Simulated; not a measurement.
# CsPbCl₃: electron bands

CsPbCl₃ in the cubic space group Pm3̄m, a = 5.605 Å. The plot shows bands taken from an LDA calculation by the program (a plane-wave cutoff of 420 eV and 6 × 6 × 6 k-points). Dots are the computed points. Zero is the top of the valence band.

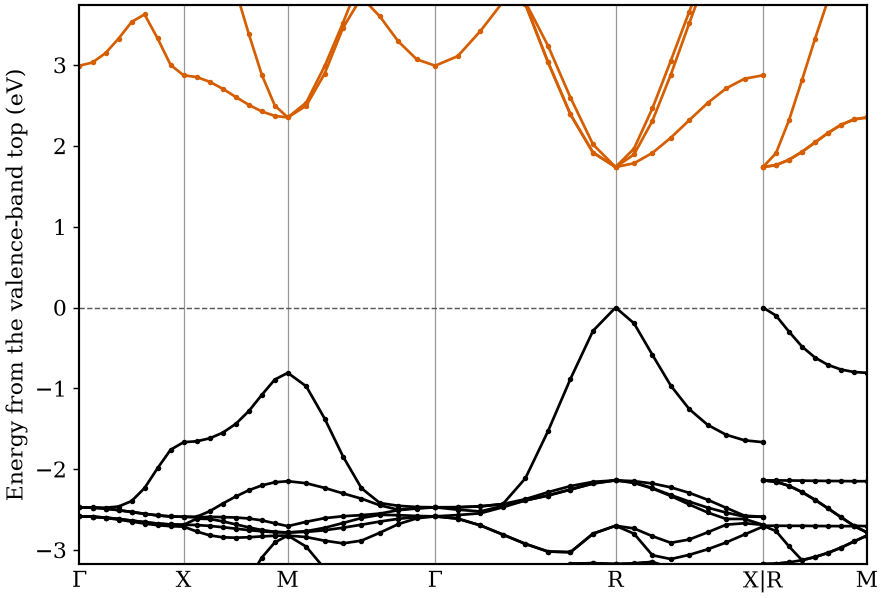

Both band edges lie at R on this path. The gap is 1.74 eV and direct on this path, to within 0.01 eV. Gaps from LDA tend to fall short of measured ones, often by a third or more. The run leaves out spin–orbit coupling, which for Pb splits and shifts bands noticeably.

| point | highest filled (eV) | lowest empty (eV) | difference (eV) |
| --- | --- | --- | --- |
| Γ | −2.47 | 2.99 | 5.46 |
| X | −1.67 | 2.87 | 4.54 |
| M | −0.81 | 2.35 | 3.16 |
| R | 0.00 | 1.74 | 1.74 |

Wall times of the underlying runs (LDA, CsPbCl3, 5 atoms, k-mesh 6×6×6, cutoff 420 eV), all on 4 threads of Arm Neoverse V1, shared host:

| run | dense mesh | wall time |
| --- | --- | --- |
| SCF | – | 2.2 s |
| SCF, dense-mesh levels and bands, from a saved state | 8×8×8 | 5 s |
